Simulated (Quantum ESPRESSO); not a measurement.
# Bands by layer and vacuum level of the (100) face of bcc Ba (6-atom slab), part 6 of 7

Wanted: the bands by layer, the work function or ionisation potential, and valence spectra of the (100) face of bcc Ba (6-atom slab). Spin–orbit coupling is left out of the bands unless a step names it.

Quantum ESPRESSO 7.5; DFT, PBEsol, plane waves, ultrasoft GBRV pseudopotentials, scalar-relativistic.

So far, work function, upper face (eV): step 5 (planar potential and vacuum level) 2.41.

## (8) Other settings: self-consistent run: smearing = "gauss" and degauss = 0.00735

This step: DFT, PBEsol, plane waves, ultrasoft GBRV pseudopotentials, scalar-relativistic; changed: smearing = "gauss", degauss = 0.00735 (Quantum ESPRESSO 7.5).

Some settings are changed to see whether the read-outs move.

Contents of scf.in:

```
&control
  calculation = 'scf'
  prefix = 'pes'
  outdir = './tmp'
  pseudo_dir = './pp'
  tprnfor = .true.
/
&system
  ibrav = 0
  nat = 6
  ntyp = 1
  ecutwfc = 40.0
  ecutrho = 200.0
  occupations = 'smearing'
  nbnd = 51
  smearing = 'gauss'
  degauss = 0.00735
/
&electrons
  conv_thr = 3.6e-08
  mixing_beta = 0.3
  electron_maxstep = 120
  mixing_mode = 'local-TF'
/
ATOMIC_SPECIES
Ba 137.3270 ba_pbesol_v1.uspp.F.UPF
CELL_PARAMETERS angstrom
 5.012999940 0.000000000 0.000000000
 0.000000000 5.012999940 0.000000000
 0.000000000 0.000000000 28.532501800
ATOMIC_POSITIONS crystal
Ba 1.000000000 1.000000000 0.709251690
Ba 0.500000000 0.500000000 0.622519590
Ba 1.000000000 1.000000000 0.543923600
Ba 0.500000000 0.500000000 0.456076400
Ba 1.000000000 1.000000000 0.377480410
Ba 0.500000000 0.500000000 0.290748310
K_POINTS automatic
8 8 1 0 0 0
```

On the command line:

```bash
OMP_NUM_THREADS=1 mpirun -n 4 pw.x -nk 4 -in scf.in > scf.out
```

The log of the run:

```text
[banner, memory and clock lines left out]
Program PWSCF v.7.5 starts

          URL

     Message from routine setup:
     using ibrav=0 with symmetry is DISCOURAGED, use correct ibrav instead

     G-vector sticks info

     bravais-lattice index     =            0
     lattice parameter (alat)  =       9.4732  a.u.
     unit-cell volume          =    4838.7352 (a.u.)^3
     number of atoms/cell      =            6
     number of atomic types    =            1
     number of electrons       =        60.00
     number of Kohn-Sham states=           51
     kinetic-energy cutoff     =      40.0000  Ry
     charge density cutoff     =     200.0000  Ry
     scf convergence threshold =      3.6E-08
     mixing beta               =       0.3000
     number of iterations used =            8  local-TF  mixing
     Exchange-correlation= SLA  PW   PSX  PSC
                           (   1   4  10   8   0   0   0)

     celldm(1)=   9.473197  celldm(2)=   0.000000  celldm(3)=   0.000000
     celldm(4)=   0.000000  celldm(5)=   0.000000  celldm(6)=   0.000000

     crystal axes: (cart. coord. in units of alat)
               a(1) = (   1.000000   0.000000   0.000000 )
               a(2) = (   0.000000   1.000000   0.000000 )
               a(3) = (   0.000000   0.000000   5.691702 )

     reciprocal axes: (cart. coord. in units 2 pi/alat)
               b(1) = (  1.000000  0.000000  0.000000 )
               b(2) = (  0.000000  1.000000  0.000000 )
               b(3) = (  0.000000  0.000000  0.175694 )

     PseudoPot. # 1 for Ba read from file:
     ./pp/ba_pbesol_v1.uspp.F.UPF
     Pseudo is Ultrasoft + core correction, Zval = 10.0
     Generated by new atomic code, or converted to UPF format
     Using radial grid of  907 points,  7 beta functions with:
                l(1) =   0
                l(2) =   0
                l(3) =   1
                l(4) =   1
                l(5) =   2
                l(6) =   2
                l(7) =   3
     Q(r) pseudized with  6 coefficients,  rinner =    1.700   1.700   1.700
                                                       1.700   1.700   1.700
                                                       1.700

     atomic species   valence    mass     pseudopotential
     Ba               10.00   137.32700     Ba( 1.00)

     16 Sym. Ops., with inversion, found ( 8 have fractional translation)

   Cartesian axes

     site n.     atom                  positions (alat units)
         1        Ba     tau(   1) = (   1.0000000   1.0000000   4.0368493  )
         2        Ba     tau(   2) = (   0.5000000   0.5000000   3.5431960  )
         3        Ba     tau(   3) = (   1.0000000   1.0000000   3.0958510  )
         4        Ba     tau(   4) = (   0.5000000   0.5000000   2.5958510  )
         5        Ba     tau(   5) = (   1.0000000   1.0000000   2.1485060  )
         6        Ba     tau(   6) = (   0.5000000   0.5000000   1.6548527  )

     number of k points=    15  Gaussian smearing, width (Ry)=  0.0073
                       cart. coord. in units 2pi/alat
        k(    1) = (   0.0000000   0.0000000   0.0000000), wk =   0.0312500
        k(    2) = (   0.0000000   0.1250000   0.0000000), wk =   0.1250000
        k(    3) = (   0.0000000   0.2500000   0.0000000), wk =   0.1250000
        k(    4) = (   0.0000000   0.3750000   0.0000000), wk =   0.1250000
        k(    5) = (   0.0000000  -0.5000000   0.0000000), wk =   0.0625000
        k(    6) = (   0.1250000   0.1250000   0.0000000), wk =   0.1250000
        k(    7) = (   0.1250000   0.2500000   0.0000000), wk =   0.2500000
        k(    8) = (   0.1250000   0.3750000   0.0000000), wk =   0.2500000
        k(    9) = (   0.1250000  -0.5000000   0.0000000), wk =   0.1250000
        k(   10) = (   0.2500000   0.2500000   0.0000000), wk =   0.1250000
        k(   11) = (   0.2500000   0.3750000   0.0000000), wk =   0.2500000
        k(   12) = (   0.2500000  -0.5000000   0.0000000), wk =   0.1250000
        k(   13) = (   0.3750000   0.3750000   0.0000000), wk =   0.1250000
        k(   14) = (   0.3750000  -0.5000000   0.0000000), wk =   0.1250000
        k(   15) = (  -0.5000000  -0.5000000   0.0000000), wk =   0.0312500

     Dense  grid:   231307 G-vectors     FFT dimensions: (  48,  48, 243)

     Smooth grid:   165153 G-vectors     FFT dimensions: (  40,  40, 225)

     Initial potential from superposition of free atoms

     starting charge      59.9171, renormalised to      60.0000

     negative rho (up, down):  5.756E-01 0.000E+00
     Starting wfcs are   78 randomized atomic wfcs

     per-process dynamical memory:   229.1 Mb

     Self-consistent Calculation

     iteration #  1     ecut=    40.00 Ry     beta= 0.30
     Davidson diagonalization with overlap
     ethr =  1.00E-02,  avg # of iterations =  2.0

     negative rho (up, down):  5.642E-01 0.000E+00

     total energy              =    -421.01876270 Ry
     estimated scf accuracy    <       1.35653287 Ry

     iteration #  2     ecut=    40.00 Ry     beta= 0.30
     Davidson diagonalization with overlap
     ethr =  2.26E-03,  avg # of iterations =  1.0

     negative rho (up, down):  5.233E-01 0.000E+00

     total energy              =    -420.91970872 Ry
     estimated scf accuracy    <       0.91765641 Ry

     iteration #  3     ecut=    40.00 Ry     beta= 0.30
     Davidson diagonalization with overlap
     ethr =  1.53E-03,  avg # of iterations =  1.0

     negative rho (up, down):  5.337E-01 0.000E+00

     total energy              =    -420.95523102 Ry
     estimated scf accuracy    <       0.07687183 Ry

     iteration #  4     ecut=    40.00 Ry     beta= 0.30
     Davidson diagonalization with overlap
     ethr =  1.28E-04,  avg # of iterations =  6.9

     negative rho (up, down):  5.365E-01 0.000E+00

     total energy              =    -420.94677924 Ry
     estimated scf accuracy    <       0.05254942 Ry

     iteration #  5     ecut=    40.00 Ry     beta= 0.30
     Davidson diagonalization with overlap
     ethr =  8.76E-05,  avg # of iterations =  4.3

     negative rho (up, down):  5.404E-01 0.000E+00

     total energy              =    -420.94900717 Ry
     estimated scf accuracy    <       0.01674680 Ry

     iteration #  6     ecut=    40.00 Ry     beta= 0.30
     Davidson diagonalization with overlap
     ethr =  2.79E-05,  avg # of iterations =  5.9

     negative rho (up, down):  5.397E-01 0.000E+00

     total energy              =    -420.94740576 Ry
     estimated scf accuracy    <       0.01610677 Ry

     iteration #  7     ecut=    40.00 Ry     beta= 0.30
     Davidson diagonalization with overlap
     ethr =  2.68E-05,  avg # of iterations =  6.3

     negative rho (up, down):  5.381E-01 0.000E+00

     total energy              =    -420.94589823 Ry
     estimated scf accuracy    <       0.00672726 Ry

     iteration #  8     ecut=    40.00 Ry     beta= 0.30
     Davidson diagonalization with overlap
     ethr =  1.12E-05,  avg # of iterations =  7.1

     negative rho (up, down):  5.429E-01 0.000E+00

     total energy              =    -420.94626290 Ry
     estimated scf accuracy    <       0.00909556 Ry

     iteration #  9     ecut=    40.00 Ry     beta= 0.30
     Davidson diagonalization with overlap
     ethr =  1.12E-05,  avg # of iterations =  2.3

     negative rho (up, down):  5.424E-01 0.000E+00

     total energy              =    -420.94713812 Ry
     estimated scf accuracy    <       0.00166888 Ry

     iteration # 10     ecut=    40.00 Ry     beta= 0.30
     Davidson diagonalization with overlap
     ethr =  2.78E-06,  avg # of iterations =  6.9

     negative rho (up, down):  5.445E-01 0.000E+00

     total energy              =    -420.94638694 Ry
     estimated scf accuracy    <       0.00627418 Ry

     iteration # 11     ecut=    40.00 Ry     beta= 0.30
     Davidson diagonalization with overlap
     ethr =  2.78E-06,  avg # of iterations =  9.4

     negative rho (up, down):  5.419E-01 0.000E+00

     total energy              =    -420.94693524 Ry
     estimated scf accuracy    <       0.00057328 Ry

     iteration # 12     ecut=    40.00 Ry     beta= 0.30
     Davidson diagonalization with overlap
     ethr =  9.55E-07,  avg # of iterations =  6.9

     negative rho (up, down):  5.374E-01 0.000E+00

     total energy              =    -420.94703996 Ry
     estimated scf accuracy    <       0.00008191 Ry

     iteration # 13     ecut=    40.00 Ry     beta= 0.30
     Davidson diagonalization with overlap
     ethr =  1.37E-07,  avg # of iterations =  7.7

     negative rho (up, down):  5.380E-01 0.000E+00

     total energy              =    -420.94705314 Ry
     estimated scf accuracy    <       0.00004358 Ry

     iteration # 14     ecut=    40.00 Ry     beta= 0.30
     Davidson diagonalization with overlap
     ethr =  7.26E-08,  avg # of iterations =  1.5

     negative rho (up, down):  5.377E-01 0.000E+00

     total energy              =    -420.94705802 Ry
     estimated scf accuracy    <       0.00000736 Ry

     iteration # 15     ecut=    40.00 Ry     beta= 0.30
     Davidson diagonalization with overlap
     ethr =  1.23E-08,  avg # of iterations =  3.9

     negative rho (up, down):  5.377E-01 0.000E+00

     total energy              =    -420.94705946 Ry
     estimated scf accuracy    <       0.00000066 Ry

     iteration # 16     ecut=    40.00 Ry     beta= 0.30
     Davidson diagonalization with overlap
     ethr =  1.11E-09,  avg # of iterations =  3.7

     negative rho (up, down):  5.377E-01 0.000E+00

     total energy              =    -420.94705969 Ry
     estimated scf accuracy    <       0.00000008 Ry

     iteration # 17     ecut=    40.00 Ry     beta= 0.30
     Davidson diagonalization with overlap
     ethr =  1.36E-10,  avg # of iterations =  2.3

     negative rho (up, down):  5.377E-01 0.000E+00

     End of self-consistent calculation

          k = 0.0000 0.0000 0.0000 ( 20745 PWs)   bands (ev):

   -27.4854 -27.4854 -26.7387 -26.7102 -26.6645 -26.6548 -12.6623 -12.6616
   -12.5596 -12.5596 -12.5595 -12.5595 -11.9991 -11.9991 -11.9805 -11.9739
   -11.8986 -11.8986 -11.8594 -11.7230 -11.7230 -11.7026 -11.6609 -11.6609
    -0.6140  -0.1508   0.5576   1.2653   1.4490   1.5990   1.7286   1.7455
     2.3366   2.7211   2.7840   2.9566   3.6033   3.6033   3.6613   3.6613
     3.7321   3.9166   3.9166   3.9797   4.0100   4.0100   4.0634   4.1647
     4.5021   4.6423   4.6423

          k = 0.0000 0.1250 0.0000 ( 20721 PWs)   bands (ev):

   -27.4850 -27.4850 -26.7354 -26.7084 -26.6656 -26.6573 -12.6628 -12.6621
   -12.5723 -12.5722 -12.5573 -12.5573 -12.0375 -11.9987 -11.9865 -11.9479
   -11.9332 -11.8922 -11.8100 -11.7575 -11.7293 -11.6763 -11.6739 -11.6734
    -0.4692  -0.0262   0.6454   1.3165   1.5387   1.6752   1.7274   1.8668
     2.3504   2.7154   2.8138   2.9206   3.3153   3.4086   3.4566   3.6139
     3.6167   3.7475   3.8322   3.9414   4.0921   4.2002   4.2903   4.3294
     4.4756   4.4821   4.6881

          k = 0.0000 0.2500 0.0000 ( 20679 PWs)   bands (ev):

   -27.4839 -27.4839 -26.7261 -26.7036 -26.6690 -26.6644 -12.6643 -12.6634
   -12.6025 -12.6022 -12.5520 -12.5519 -12.0816 -12.0539 -11.9506 -11.9460
   -11.9407 -11.8737 -11.7758 -11.7658 -11.7473 -11.7091 -11.7025 -11.6575
    -0.0618   0.3151   0.8539   1.3591   1.6619   1.7075   1.8732   2.1643
[...]
4.5587   4.5993   4.7415

          k = 0.0000 0.3750 0.0000 ( 20669 PWs)   bands (ev):

[...]
4.6860   4.8877   4.9430

          k = 0.0000-0.5000 0.0000 ( 20592 PWs)   bands (ev):

[...]
4.8430   4.8430   5.0702

          k = 0.1250 0.1250 0.0000 ( 20747 PWs)   bands (ev):

[...]
4.5415   4.6189   4.8911

          k = 0.1250 0.2500 0.0000 ( 20695 PWs)   bands (ev):

[...]
4.6316   4.7306   4.8254

          k = 0.1250 0.3750 0.0000 ( 20652 PWs)   bands (ev):

[...]
4.8753   4.9239   5.0857

          k = 0.1250-0.5000 0.0000 ( 20624 PWs)   bands (ev):

[...]
5.0709   5.0711   5.2149

          k = 0.2500 0.2500 0.0000 ( 20687 PWs)   bands (ev):

[...]
5.0276   5.0756   5.1721

          k = 0.2500 0.3750 0.0000 ( 20658 PWs)   bands (ev):

[...]
5.2475   5.2653   5.2720

          k = 0.2500-0.5000 0.0000 ( 20668 PWs)   bands (ev):

[...]
5.3173   5.3181   5.3916

          k = 0.3750 0.3750 0.0000 ( 20668 PWs)   bands (ev):

[...]
5.3896   5.4335   5.6073

          k = 0.3750-0.5000 0.0000 ( 20646 PWs)   bands (ev):

[...]
2.5246   2.5246   2.7209   2.7209   2.8610   2.8610   2.9104   2.9104
     3.3551   3.3551   3.5392   3.5392   4.2385   4.2385   5.0321   5.0321
     5.3876   5.3877   5.5537

          k =-0.5000-0.5000 0.0000 ( 20612 PWs)   bands (ev):

   -27.4797 -27.4797 -26.6977 -26.6977 -26.6752 -26.6752 -12.6410 -12.6410
   -12.6376 -12.6376 -12.6372 -12.6372 -12.1384 -12.1384 -12.0019 -12.0019
   -11.9073 -11.9073 -11.8305 -11.8305 -11.7594 -11.7594 -11.6637 -11.6637
     1.2493   1.2493   1.7452   1.7452   2.3597   2.3597   2.3946   2.3946
     2.5027   2.5027   2.7441   2.7441   2.8113   2.8113   3.0472   3.0472
     3.5981   3.5981   3.6327   3.6327   4.2994   4.2994   5.1841   5.1842
     5.4709   5.4709   5.5733

     the Fermi energy is     1.9728 ev

!    total energy              =    -420.94705977 Ry
     estimated scf accuracy    <       0.00000002 Ry
     smearing contrib. (-TS)   =      -0.00199565 Ry
     internal energy E=F+TS    =    -420.94506412 Ry

     The total energy is F=E-TS. E is the sum of the following terms:
     one-electron contribution =   -1222.84835183 Ry
     hartree contribution      =     615.63271540 Ry
     xc contribution           =    -164.74505505 Ry
     ewald contribution        =     351.01562737 Ry

     convergence has been achieved in  17 iterations

     negative rho (up, down):  5.377E-01 0.000E+00

     Forces acting on atoms (cartesian axes, Ry/au):

     atom    1 type  1   force =     0.00000000    0.00000000    0.00002478
     atom    2 type  1   force =     0.00000000    0.00000000    0.00098163
     atom    3 type  1   force =     0.00000000    0.00000000   -0.00307026
     atom    4 type  1   force =     0.00000000    0.00000000    0.00307026
     atom    5 type  1   force =     0.00000000    0.00000000   -0.00098163
     atom    6 type  1   force =     0.00000000    0.00000000   -0.00002478

     Total force =     0.004559     Total SCF correction =     0.000119

     XML data file, charge density, pseudopotentials, collected wavefunctions

                                        0.00s GPU  (     384 calls)
```

Run time: 3.1 min. Hardware: 4 MPI ranks of Arm Neoverse V1, shared host; 12 min of CPU time.

This step gave:

- free energy: -5727.2765 eV
- Fermi energy: 1.973 eV

Against step 4 (now occupations gauss and smearing width 0.1 eV), the free energy moves by +1.8 meV an atom.

## (9) Other settings: planar potential: smearing = "gauss" and degauss = 0.00735

pp.x writes the bare plus Hartree potential and average.x takes its planar mean, whose flat part in the vacuum is the vacuum level.

Contents of pp.in:

```
&inputpp
  prefix = 'pes'
  outdir = './tmp'
  filplot = 'v.dat'
  plot_num = 11
/
```

Contents of average.in:

```
1
v.dat
1.0
400
3
3.779
```

On the command line:

```bash
OMP_NUM_THREADS=1 pp.x -in pp.in > pp.out
OMP_NUM_THREADS=1 average.x < average.in > average.out
```

The log of the run:

```text
[banner, memory and clock lines left out]
Program POST-PROC v.7.5 starts

          URL

     ./tmp/pes.save/

     IMPORTANT: XC functional enforced from input :
     Exchange-correlation= PBESOL
                           (   1   4  10   8   0   0   0)
     Any further DFT definition will be discarded
     Please, verify this is what you really want

     G-vector sticks info

     negative rho (up, down):  5.377E-01 0.000E+00

     Calling punch_plot, plot_num =  11
     Writing data to file  v.dat
     Message from routine chdens:
     namelist plot not found or invalid, exiting
```

Run time: 3.8 s. Hardware: 1 MPI rank.

This step gave:

```yaml
work_function_upper_face: 2.416 eV
work_function_lower_face: 2.416 eV
```

The planar mean, electrostatic potential oscillates, so the rows of the table below give means over windows of 2.35 Å about each position, cut where the curve ends. Its maxima inside the range that stand out by 2 % of the span (Å: eV): 9.6: -0.554, 11.9: -1.38, 14.3: -0.306, 16.6: -1.38, 19.0: -0.554. Its minima: 8.3: -3.67, 10.8: -3.18, 12.9: -3.31, 15.6: -3.31, 17.7: -3.18, 20.3: -3.67.

From the Fermi level. The planar mean, electrostatic potential by z; means over each step:

| z (Å) | planar mean, electrostatic potential (eV) |
| --- | --- |
| 1.18 | 2.42 |
| 3.53 | 2.41 |
| 5.88 | 1.93 |
| 8.23 | -2.27 |
| 10.58 | -2.14 |
| 12.93 | -2.30 |
| 15.28 | -2.15 |
| 17.63 | -2.26 |
| 19.98 | -2.34 |
| 22.33 | 1.58 |
| 24.68 | 2.40 |
| 27.03 | 2.42 |

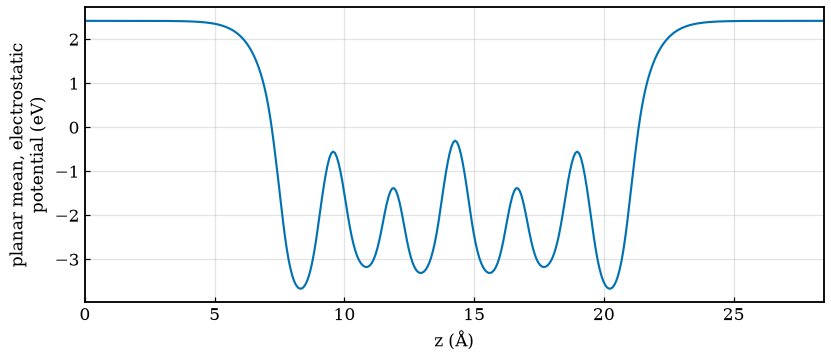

Planar mean, electrostatic potential against z.

[end of part 6 of 7]

[Logs are printed without paths, hosts, clocks, repeated set-up lines and the standing remarks that a program may print on its own settings, such as how far it seeks lower states.]

[Hosts, paths, dates, database ids (printed as entryN), source tags and the programs' standing remarks are cut or masked in the printed files.]

[Maps of the electrostatic potential energy from the unnamed code leave out the sawtooth potential of an applied field or a dipole correction, so their vacuum need not be flat; work functions include it.]
